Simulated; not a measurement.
# hypothetical CoAg4: parallel and opposed starts

Does hypothetical CoAg4 prefer parallel or opposed moments?

Calculated with an electronic-structure code; LDA; plane-wave spin-polarised DFT, collinear, default PAW files, relaxation of atoms and cell.

**1. The structure**

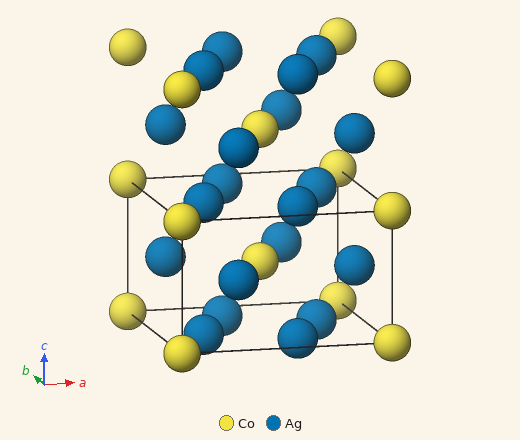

The cell as given, slightly off an axis (cobalt yellow, silver blue). 1×1×2 cells are drawn. This picture shows the conventional cell, with its axes. Some periodic images of atoms are drawn too.

**2. Coarse relaxation**

Lattice and positions are set free, within the symmetry that the program keeps.

input.yaml

```yaml
crystal:
  lattice:
    - [-3.275672, 3.275672, 2.033745]
    - [3.275672, -3.275672, 2.033745]
    - [3.275672, 3.275672, -2.033745]
  atoms:
    - { symbol: Co, position: [0.0, 0.0, 0.0], spin: 2.0 }
    - { symbol: Ag, position: [0.60341642, 0.20474355, 0.80815997] }
    - { symbol: Ag, position: [0.39658358, 0.79525645, 0.19184003] }
    - { symbol: Ag, position: [0.20474355, 0.39658358, 0.60132713] }
    - { symbol: Ag, position: [0.79525645, 0.60341642, 0.39867287] }
magnetization:
  spin_polarized: true
kpoints:
  mp_grid: { grid: [8, 8, 8] }
hamiltonian:
  xc: lda
scf:
  occupations: { method: fermi_dirac, width: 0.15 }
  lower_state_search: "off"
relax:
  adjacent_minimum: "off"
  f_tol: 0.05
  max_steps: 40
  cell: { stress_tol: 0.5 }
```

Run with:

```bash
> dft run input.yaml --threads 2 --pin off --max-ram 5120MiB --backend cpu --events-out ev --progress --plain --runs-dir out
```

Numbers of over 12 decimals in the logs are rounded to 6 here.

What it wrote:

```text
band count auto-derived: 58 (N_el = 93.0; filled up to band 47; 57 by the electrons, moments and atoms)
Engine: dft, aarch64-unknown-linux-gnu
Pseudopotentials: kind: paw
Pseudopotential: Co, paw, valence charge 17, recommended cutoff 420 eV (normal), Co.paw
Pseudopotential: Ag, paw, valence charge 19, recommended cutoff 420 eV (normal), Ag.paw
Functional definition: SPW92
  exchange = slater_x
  correlation = pw_c
Crystal: 5 atoms, lattice volume = 87.289 Å³
Basis set: ecut = 420 eV, 1719 PW (Γ)
Bands: 58, of which v1, the nominal top of the filled ones, is band 47 counted from 1 (46 counted from 0)
Symmetry: 8 space group operations
Space group: I4/m (ITA 87), of the structure as read, at distance tolerance 4.4e-5 Å
Magnetic group: BNS 87.75 (UNI 735), of the structure as read, at distance tolerance 4.4e-5 Å
k-points: 78 of 512
Non-local potential: Co, projectors of the file, l = 0: 3, l = 1: 2, l = 2: 3, l = 3: 1
Non-local potential: Ag, projectors of the file, l = 0: 3, l = 1: 2, l = 2: 2, l = 3: 1
PAW form: soft (Blöchl's): semilocal exchange-correlation on the pseudo side does not see the compensation charge
PAW frozen core: Co, regenerated for the run's functional, and the local potential with it (the file was generated under x = pbe(κ = 0.804, μ = 0.219515), c = pbe(β = 0.066725))
PAW frozen core: Ag, regenerated for the run's functional, and the local potential with it (the file was generated under x = pbe(κ = 0.804, μ = 0.219515), c = pbe(β = 0.066725))
PAW one-centre angular grid: Co, 590 points (default); XC on 64 Gauss nodes
PAW one-centre angular grid: Ag, 590 points (default); XC on 64 Gauss nodes
Initial density: superposition of atomic densities (chi_scale 0.1, normalization cell)
Starting moments: Σ|m| = 2 μB on 1 of 5 sites
Initial wavefunctions: pseudopotential atomic-orbital guess
Functional: x = slater, c = lda
SCF iter   1: F=—  HF=-34899.517784 eV  |F-HF|=—  |Δ(HF+E_count)|=         —  Δρ=2.07e-1 (↑7.04e-2 ↓2.07e-1)  dr2=6.79e1  dr2_m=5.29e0  M=0.124 μB ∫|m|=0.321 μB  β_m=0.30  ethr=3.10e-3  ⟨swp⟩=5.2  Hψ=27985  notcnv=0  defer=101
preconditioner: auto → Kerker (q_TF=auto, 2.757 Å⁻¹)  [metal: Δε(μ)=0.019 eV  Ē_g=9.438 eV  σ=0.150 eV  W_gap=0.03  n_scr=36 (ndim 8)  ℏωp=28.9 eV  f_vac=0.000  D(μ)=2.15/eV (n_scr^D=16)]
spin=Collinear: Kerker preconditioning applied to the charge; magnetization (m = ρ↑ − ρ↓) channel mixes plain (no charge-response kernel on spin).
SCF iter   2: F=—  HF=-34896.427724 eV  |F-HF|=—  |Δ(HF+E_count)|=    3.09e0  Δρ=1.70e-1 (↑7.82e-2 ↓1.70e-1)  dr2=3.39e1  dr2_m=1.86e0  M=2.585 μB ∫|m|=2.661 μB  β_m=1.00  ethr=3.10e-3  ⟨swp⟩=3.0  Hψ=20203  notcnv=0  defer=459
SCF iter   3: F=—  HF=-34893.568622 eV  |F-HF|=—  |Δ(HF+E_count)|=    2.86e0  Δρ=5.96e-2 (↑3.52e-2 ↓5.96e-2)  dr2=3.47e0  dr2_m=1.51e0  M=1.373 μB ∫|m|=1.579 μB  β_m=0.30  ethr=3.10e-3  ⟨swp⟩=2.7  Hψ=19653  notcnv=0  defer=340
SCF iter   4: F=—  HF=-34893.264210 eV  |F-HF|=—  |Δ(HF+E_count)|=   3.04e-1  Δρ=2.06e-2 (↑2.06e-2 ↓1.52e-2)  dr2=2.40e-1  dr2_m=1.97e-1  M=1.694 μB ∫|m|=1.871 μB  β_m=1.00  ethr=3.10e-3  ⟨swp⟩=2.0  Hψ=11567  notcnv=0  defer=410
SCF iter   5: F=—  HF=-34893.396375 eV  |F-HF|=—  |Δ(HF+E_count)|=   1.32e-1  Δρ=1.35e-2 (↑5.11e-3 ↓1.35e-2)  dr2=2.07e-1  dr2_m=3.45e-2  M=1.802 μB ∫|m|=1.988 μB  β_m=1.00  ethr=2.58e-4  ⟨swp⟩=2.0  Hψ=17517  notcnv=0  defer=401
SCF iter   6: F=—  HF=-34893.372618 eV  |F-HF|=—  |Δ(HF+E_count)|=   2.38e-2  Δρ=3.89e-3 (↑3.72e-3 ↓3.89e-3)  dr2=5.28e-2  dr2_m=2.29e-5  M=1.797 μB ∫|m|=1.991 μB  β_m=0.30  ethr=2.23e-4  ⟨swp⟩=1.1  Hψ=9860  notcnv=0  defer=378
SCF iter   7: F=—  HF=-34893.384203 eV  |F-HF|=—  |Δ(HF+E_count)|=   1.16e-2  Δρ=1.01e-2 (↑1.59e-3 ↓1.01e-2)  dr2=9.42e-2  dr2_m=1.98e-2  M=1.680 μB ∫|m|=1.881 μB  β_m=0.30  ethr=5.67e-5  ⟨swp⟩=2.0  Hψ=9309  notcnv=0  defer=378
[...]
SCF iter  18: F=-34893.393523 eV  HF=-34893.393523 eV  |F-HF|=6.62e-8  |Δ(HF+E_count)|=   4.86e-8  Δρ=6.93e-6 (↑2.22e-6 ↓6.93e-6)  dr2=6.93e-8  dr2_m=4.62e-9  M=1.773 μB ∫|m|=1.983 μB  ethr=1.08e-10  ⟨swp⟩=2.0  Hψ=25687  notcnv=0
SCF 1 converged in 18 iterations: F = -34893.393523 eV  dr2 = 6.93e-8
[...]
relax step   1: F+E_penalty+E_count = -34893.39352304 eV  Δ(F+E_penalty+E_count) = +0.000e0 eV  max|allowed force component| = 6.047e-2 eV/Å  Δτ_max = 0.0000 Å  P = -15.164 GPa  Ω = 87.289 Å³  (18 SCF iters, dr2 threshold 1.00e-7 eV, accepted)
[...]
relax step   2: F+E_penalty+E_count = -34894.10146395 eV  Δ(F+E_penalty+E_count) = -7.079e-1 eV  max|allowed force component| = 4.094e-2 eV/Å  Δτ_max = 0.0075 Å  P = -1.210 GPa  Ω = 75.306 Å³  energy of the carried Pulay correction = +3.398e-3 eV  (12 SCF iters, dr2 threshold 5.00e-7 eV, accepted)
[...]
relax step   4: F+E_penalty+E_count = -34894.10471256 eV  Δ(F+E_penalty+E_count) = -3.905e-4 eV  max|allowed force component| = 3.658e-3 eV/Å  Δτ_max = 0.0005 Å  P = +0.009 GPa  Ω = 74.683 Å³  energy of the carried Pulay correction = +3.589e-3 eV  (8 SCF iters, dr2 threshold 5.00e-7 eV, accepted)
[...]
relax step   5: F+E_penalty+E_count = -34894.10176634 eV  Δ(F+E_penalty+E_count) = +2.946e-3 eV  max|allowed force component| = 3.669e-3 eV/Å  Δτ_max = 0.0000 Å  P = -0.010 GPa  Ω = 74.683 Å³  stress off target by 1.49e-1 GPa  SCF on the basis re-selected at this cell (its energy is not comparable with the rows above)  (8 SCF iters)
basis re-selected at this cell: Δ(F+E_penalty+E_count) = +2.946e-3 eV, ΔP = -0.019 GPa vs the last step (what re-selecting the basis moved, of the pressure what is left beyond the Pulay correction that the steps carried, after the strain that the cell walked since its last selection, with what the two solves' SCF thresholds leave and, on support functions, any second-order correction that the steps lacked; it is no m [...]
SCF converged after 8 iterations
Magnetization: 1.5538 μB (47.2769 up, 45.7231 down)
Absolute magnetization: 1.7400 μB (∫|ρ↑−ρ↓|, with the PAW one-centre terms)
Spin contamination: 0.0903 ħ² per cell (⟨S²⟩ above its minimum at these occupations)
Per-site moments (μB) at R_I (Å): [(1.558479, 1.131601), (0.00857769, 1.124531), (0.00857769, 1.124531), (0.00857769, 1.124531), (0.00857769, 1.124531)]
Free energy (F): -34894.101766 eV
Harris-Foulkes:  -34894.101766 eV  (|F-HF|=0.00e0)
Internal energy: -34893.753030 eV  (E = F + TS)
E sigma→0 (E₀):  -34893.927398 eV
Entropy (-TS):   -0.348736 eV (-69.747 meV/atom)
Fermi energy:    18.529254 eV
--- Per-component energies (eV) ---
  E_band       = -1098.521817
  E_kinetic    = 2564.817431
  E_local      = -11265.883940  (includes V_loc(G=0)·N_el)
  E_nonlocal   = 810.671059
  E_hartree    = 5040.613291
  E_xc         = -893.878343
  E_vxc        = -1145.043719  (∫ρ·V_xc dr)
  E_paw        = -16535.052082  (= ΣΔE_a)
  E_vpaw       = -2144.310324  (= ΣTr[D̂ρ^β])
  E_aug_tail   = 0.001002  (compensation charges beyond the density's cutoff)
  E_ewald      = -14618.358930
  E_core_change = 3.317481  (= ΣΔE_core)
  E_smearing   = -0.348736  (= −TS)
  E_closure    = -0.000000  (closes the sum)
  Σ components = -34894.101766   (vs F -34894.101766, Δ=0.00e0)
--- Forces (eV/Å), atoms counted from 1 ---
  atom   1  Co     0.00000000     0.00000000     0.00000000
  atom   2  Ag    -0.00366890     0.00034417     0.00000000
  atom   3  Ag     0.00366890    -0.00034417     0.00000000
  atom   4  Ag    -0.00034417    -0.00366890     0.00000000
  atom   5  Ag     0.00034417     0.00366890     0.00000000
  max |Σ_I F_I| component: 6.94e-18 eV/Å
--- Stress (GPa, compression-positive) ---
       -0.089332       0.000000       0.000000
       -0.000000      -0.089332       0.000000
       -0.000000       0.000000       0.149375
  P = ⅓ Tr σ = -0.0098 GPa (-0.098 kbar)
--- Relaxed structure (4 steps of the walk, 4 accepted, 1 SCFs on fresh bases) ---
  F+E_penalty+E_count = -34894.10176634 eV   max|allowed force component| = 3.669e-3 eV/Å   (the final SCF, on the basis selected at the relaxed cell)
  cell:  # Å, volume = 74.6829 Å³
    - [-3.102801, 3.102801, 1.939337]
    - [3.102801, -3.102801, 1.939337]
    - [3.102801, 3.102801, -1.939337]
  atoms:
    - { symbol: Co, position: [0, 0, 0] }
    - { symbol: Ag, position: [0.602455, 0.204604, 0.807058] }
    - { symbol: Ag, position: [0.397545, 0.795396, 0.192942] }
    - { symbol: Ag, position: [0.204604, 0.397545, 0.602149] }
    - { symbol: Ag, position: [0.795396, 0.602455, 0.397851] }
```

Run time: 1.8 min. Hardware: 2 threads of Arm Neoverse V1, shared host; peak memory 0.74 GiB; 3.6 min of CPU time.

Step by step:

| step | energy less that of the first step (eV) | largest force component (eV/Å) | pressure (GPa) | volume (Å³) |
| --- | --- | --- | --- | --- |
| 1 | 0.0000 | 0.0605 | -15.16 | 87.29 |
| 2 | -0.7079 | 0.0409 | -1.21 | 75.31 |
| 3 | -0.7108 | 0.0060 | 0.53 | 74.42 |
| 4 | -0.7112 | 0.0037 | 0.01 | 74.68 |
| 5* | -0.7082 | 0.0037 | -0.01 | 74.68 |

Relaxation steps marked * repeat the geometry before them on a plane-wave basis chosen anew for their cell, so energy and pressure can jump there.

The run keeps the 8 symmetry operations that it works with, so distortions that break them were not tested.

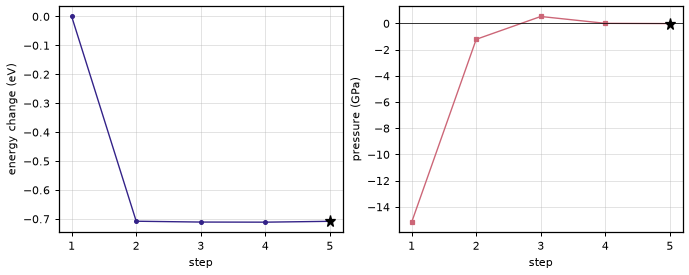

Energy and pressure along the relaxation. Stars mark steps on a basis chosen anew.

| conventional cell, symmetrised | before | after | change |
| --- | --- | --- | --- |
| a (Å) | 6.551 | 6.206 | -5.3 % |
| b (Å) | 6.551 | 6.206 | -5.3 % |
| c (Å) | 4.067 | 3.879 | -4.6 % |
| volume (Å³/atom) | 17.46 | 14.94 | -14.4 % |

Final coordinates:

```xyz
5
Lattice="-3.1028 3.1028 1.9393 3.1028 -3.1028 1.9393 3.1028 3.1028 -1.9393" Properties=species:S:1:pos:R:3 pbc="T T T"
Co    0.0000    0.0000    0.0000
Ag    1.2697    3.7386    0.0000
Ag    1.8331   -0.6358    1.9393
Ag    2.4670    1.2697    0.0000
Ag    0.6358    1.8331    1.9393
```

The relaxation ends with a largest force component of 0.0037 eV/Å and a pressure of -0.01 GPa.

**3. Relaxing the structure**

This relaxation starts from the cell in which the run before ended, with a plane-wave basis chosen for that cell.

input.yaml

```yaml
crystal:
  lattice:
    - [-3.1028009, 3.1028009, 1.93933701]
    - [3.1028009, -3.1028009, 1.93933701]
    - [3.1028009, 3.1028009, -1.93933701]
  atoms:
    - { symbol: Co, position: [0.0, 0.0, 0.0], spin: 2.0 }
    - { symbol: Ag, position: [0.6024548, 0.20460352, 0.80705832] }
    - { symbol: Ag, position: [0.3975452, 0.79539648, 0.19294168] }
    - { symbol: Ag, position: [0.20460352, 0.3975452, 0.60214872] }
    - { symbol: Ag, position: [0.79539648, 0.6024548, 0.39785128] }
magnetization:
  spin_polarized: true
kpoints:
  mp_grid: { grid: [12, 12, 12] }
hamiltonian:
  xc: lda
scf:
  occupations: { method: fermi_dirac, width: 0.15 }
  lower_state_search: "off"
relax:
  adjacent_minimum: "off"
  f_tol: 0.01
  max_steps: 60
  cell: {}
```

What it wrote:

```text
[...]
Crystal: 5 atoms, lattice volume = 74.683 Å³
Basis set: ecut = 420 eV, 1423 PW (Γ)
Bands: 58, of which v1, the nominal top of the filled ones, is band 47 counted from 1 (46 counted from 0)
Symmetry: 8 space group operations
[...]
k-points: 242 of 1728
[...]
Starting moments: Σ|m| = 2 μB on 1 of 5 sites
[...]
SCF iter   1: F=—  HF=-34901.002299 eV  |F-HF|=—  |Δ(HF+E_count)|=         —  Δρ=2.23e-1 (↑7.93e-2 ↓2.23e-1)  dr2=6.78e1  dr2_m=5.28e0  M=0.126 μB ∫|m|=0.322 μB  β_m=0.30  ethr=3.10e-3  ⟨swp⟩=5.1  Hψ=86522  notcnv=0  defer=535
[...]
SCF iter  18: F=-34894.103163 eV  HF=-34894.103163 eV  |F-HF|=1.09e-8  |Δ(HF+E_count)|=   2.44e-8  Δρ=2.23e-6 (↑1.34e-6 ↓2.23e-6)  dr2=1.05e-8  dr2_m=1.53e-10  M=1.557 μB ∫|m|=1.738 μB  ethr=1.08e-10  ⟨swp⟩=2.0  Hψ=79460  notcnv=0
SCF 1 converged in 18 iterations: F = -34894.103163 eV  dr2 = 1.05e-8
[...]
relax step   1: F+E_penalty+E_count = -34894.10316254 eV  Δ(F+E_penalty+E_count) = +0.000e0 eV  max|allowed force component| = 4.066e-3 eV/Å  Δτ_max = 0.0000 Å  P = -0.026 GPa  Ω = 74.683 Å³  (18 SCF iters, dr2 threshold 1.00e-7 eV, accepted)
[...]
relax step   2: F+E_penalty+E_count = -34894.10324741 eV  Δ(F+E_penalty+E_count) = -8.487e-5 eV  max|allowed force component| = 3.385e-3 eV/Å  Δτ_max = 0.0005 Å  P = +0.021 GPa  Ω = 74.658 Å³  energy of the carried Pulay correction = +8.025e-6 eV  (6 SCF iters, dr2 threshold 2.09e-8 eV, accepted)
[...]
relax step   4: F+E_penalty+E_count = -34894.10333466 eV  Δ(F+E_penalty+E_count) = -4.178e-5 eV  max|allowed force component| = 3.829e-3 eV/Å  Δτ_max = 0.0006 Å  P = +0.064 GPa  Ω = 74.635 Å³  energy of the carried Pulay correction = +1.534e-5 eV  (8 SCF iters, dr2 threshold 4.10e-8 eV, accepted)
[...]
relax step   6: F+E_penalty+E_count = -34894.10333058 eV  Δ(F+E_penalty+E_count) = +5.269e-6 eV  max|allowed force component| = 6.194e-5 eV/Å  Δτ_max = 0.0000 Å  P = +0.000 GPa  Ω = 74.667 Å³  stress off target by 1.54e-4 GPa  SCF on the basis re-selected at this cell (its energy is not comparable with the rows above)  (6 SCF iters)
[...]
SCF converged after 6 iterations
Magnetization: 1.5558 μB (47.2779 up, 45.7221 down)
Absolute magnetization: 1.7403 μB (∫|ρ↑−ρ↓|, with the PAW one-centre terms)
[...]
Per-site moments (μB) at R_I (Å): [(1.559742, 1.133184), (0.00859397, 1.124741), (0.00859397, 1.124741), (0.00859397, 1.124741), (0.00859397, 1.124741)]
Free energy (F): -34894.103331 eV
[...]
Internal energy: -34893.756192 eV  (E = F + TS)
E sigma→0 (E₀):  -34893.929761 eV
Entropy (-TS):   -0.347139 eV (-69.428 meV/atom)
Fermi energy:    18.533898 eV
[...]
--- Forces (eV/Å), atoms counted from 1 ---
  atom   1  Co     0.00000000     0.00000000     0.00000000
  atom   2  Ag     0.00000946    -0.00006194     0.00000000
  atom   3  Ag    -0.00000946     0.00006194     0.00000000
  atom   4  Ag     0.00006194     0.00000946     0.00000000
  atom   5  Ag    -0.00006194    -0.00000946     0.00000000
  max |Σ_I F_I| component: 0.00e0 eV/Å
--- Stress (GPa, compression-positive) ---
        0.000154      -0.000000       0.000000
        0.000000       0.000154       0.000000
       -0.000000       0.000000       0.000021
  P = ⅓ Tr σ = 0.0001 GPa (0.001 kbar)
--- Relaxed structure (5 steps of the walk, 5 accepted, 1 SCFs on fresh bases) ---
[...]
cell:  # Å, volume = 74.6667 Å³
    - [-3.096840, 3.096840, 1.946388]
    - [3.096840, -3.096840, 1.946388]
    - [3.096840, 3.096840, -1.946388]
  atoms:
    - { symbol: Co, position: [0, 0, 0] }
    - { symbol: Ag, position: [0.602765, 0.204353, 0.807118] }
    - { symbol: Ag, position: [0.397235, 0.795647, 0.192882] }
    - { symbol: Ag, position: [0.204353, 0.397235, 0.601589] }
    - { symbol: Ag, position: [0.795647, 0.602765, 0.398411] }
```

Run time: 5.1 min. Hardware: 2 threads; peak memory 1.4 GiB.

Step by step:

| step | energy less that of the first step (eV) | largest force component (eV/Å) | pressure (GPa) | volume (Å³) |
| --- | --- | --- | --- | --- |
| 1 | 0.0000 | 0.0041 | -0.03 | 74.68 |
| 2 | -0.0001 | 0.0034 | 0.02 | 74.66 |
| 3 | -0.0001 | 0.0025 | -0.11 | 74.72 |
| 4 | -0.0002 | 0.0038 | 0.06 | 74.64 |
| 5 | -0.0002 | 0.0001 | 0.00 | 74.67 |
| 6* | -0.0002 | 0.0001 | 0.00 | 74.67 |

Relaxation steps marked * repeat the geometry before them on a plane-wave basis chosen anew for their cell, so energy and pressure can jump there.

The run keeps the 8 symmetry operations that it works with, so distortions that break them were not tested.

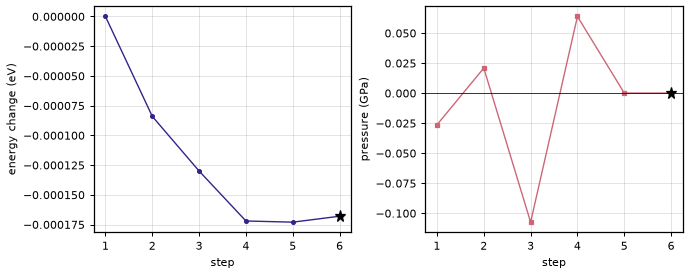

Energy and pressure along the relaxation. Stars mark steps on a basis chosen anew.

| conventional cell, symmetrised | before | after | change |
| --- | --- | --- | --- |
| a (Å) | 6.206 | 6.194 | -0.2 % |
| b (Å) | 6.206 | 6.194 | -0.2 % |
| c (Å) | 3.879 | 3.893 | +0.4 % |
| volume (Å³/atom) | 14.94 | 14.93 | -0.0 % |

Final coordinates:

```cif
data_structure
_symmetry_space_group_name_H-M 'P 1'
_symmetry_Int_Tables_number 1
_cell_length_a 4.7926
_cell_length_b 4.7926
_cell_length_c 4.7926
_cell_angle_alpha 99.493
_cell_angle_beta 99.493
_cell_angle_gamma 132.077
_cell_volume 74.67
loop_
_atom_site_label
_atom_site_type_symbol
_atom_site_fract_x
_atom_site_fract_y
_atom_site_fract_z
_atom_site_occupancy
Co1 Co 0.00000 0.00000 0.00000 1
Ag2 Ag 0.60276 0.20435 0.80712 1
Ag3 Ag 0.39724 0.79565 0.19288 1
Ag4 Ag 0.20435 0.39724 0.60159 1
Ag5 Ag 0.79565 0.60276 0.39841 1
```

The cell shrank by 0.0 % in volume.

**4. Start 1: ferro +**

The first start has every moment pointing the same way.

input.yaml, the sections that differ from step 3:

```yaml
crystal:
  lattice:
    - [-3.09683984, 3.09683984, 1.94638813]
    - [3.09683984, -3.09683984, 1.94638813]
    - [3.09683984, 3.09683984, -1.94638813]
  atoms:
    - { symbol: Co, position: [0.0, 0.0, 0.0], spin: 2.0 }
    - { symbol: Ag, position: [0.60276499, 0.2043535, 0.80711849] }
    - { symbol: Ag, position: [0.39723501, 0.7956465, 0.19288151] }
    - { symbol: Ag, position: [0.2043535, 0.39723501, 0.60158851] }
    - { symbol: Ag, position: [0.7956465, 0.60276499, 0.39841149] }
checkpoint:
  write: ground.run
  compress: false
  write_wavefunctions: false
  write_every: 100000
# magnetization, kpoints, hamiltonian, scf: as in step 3
# relax: removed
```

What it wrote:

```text
[...]
Crystal: 5 atoms, lattice volume = 74.667 Å³
Basis set: ecut = 420 eV, 1423 PW (Γ)
Bands: 58, of which v1, the nominal top of the filled ones, is band 47 counted from 1 (46 counted from 0)
Symmetry: 8 space group operations
[...]
k-points: 242 of 1728
[...]
Starting moments: Σ|m| = 2 μB on 1 of 5 sites
[...]
SCF iter   1: F=—  HF=-34901.002455 eV  |F-HF|=—  |Δ(HF+E_count)|=         —  Δρ=2.23e-1 (↑7.93e-2 ↓2.23e-1)  dr2=6.78e1  dr2_m=5.28e0  M=0.126 μB ∫|m|=0.322 μB  β_m=0.30  ethr=3.10e-3  ⟨swp⟩=5.1  Hψ=86428  notcnv=0  defer=535
[...]
SCF iter  18: F=-34894.103331 eV  HF=-34894.103331 eV  |F-HF|=9.86e-9  |Δ(HF+E_count)|=   2.36e-8  Δρ=2.11e-6 (↑1.28e-6 ↓2.11e-6)  dr2=9.52e-9  dr2_m=1.38e-10  M=1.556 μB ∫|m|=1.737 μB  ethr=1.08e-10  ⟨swp⟩=1.0  Hψ=56695  notcnv=0
SCF 1 converged in 18 iterations: F = -34894.103331 eV  dr2 = 9.52e-9
[...]
SCF converged after 18 iterations
Magnetization: 1.5558 μB (47.2779 up, 45.7221 down)
Absolute magnetization: 1.7403 μB (∫|ρ↑−ρ↓|, with the PAW one-centre terms)
[...]
Per-site moments (μB) at R_I (Å): [(1.559773, 1.133184), (0.00859421, 1.124741), (0.00859421, 1.124741), (0.00859421, 1.124741), (0.00859421, 1.124741)]
Free energy (F): -34894.103331 eV
[...]
Internal energy: -34893.756190 eV  (E = F + TS)
E sigma→0 (E₀):  -34893.929760 eV
Entropy (-TS):   -0.347141 eV (-69.428 meV/atom)
Fermi energy:    18.533927 eV
[...]
```

Elapsed: 87 s, on 2 threads; peak memory 1.3 GiB; 2.8 min of CPU time.

The column dr2 measures how far the density is from self-consistency, as an energy; F and HF (Harris–Foulkes) agree once it is small.

Site moment by atom:

| atom | site moment (μB) |
| --- | --- |
| Co1 | 1.56 |
| Ag2 | 0.01 |
| Ag3 | 0.01 |
| Ag4 | 0.01 |
| Ag5 | 0.01 |

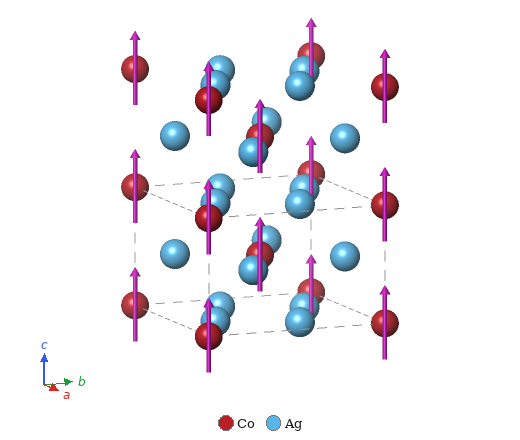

Site moment as arrows, the longest 1.56 μB. Up and down stand for the sign. Arrows give size and sign along the axis of quantisation, drawn up and down the page. 1×1×2 conventional cells are drawn. Some periodic images of atoms are drawn too.

The run ends ferromagnetic, with moments up to 1.56 μB.

(Part 1 of 2 ends here.)

[Logs and program files are shortened in this print: banners, set-up blocks, solver, clock and traceback lines can be left out without a mark of their own.]

[Logs are printed without paths, hosts, clocks, repeated set-up lines and the standing remarks that a program may print on its own settings, such as how far it seeks lower states.]

[Hosts, paths, dates, database ids (printed as entryN), source tags and the programs' standing remarks are cut or masked in the printed files.]

[Where a cell is said to come from a database of computed structures, the database is the Materials Project.]
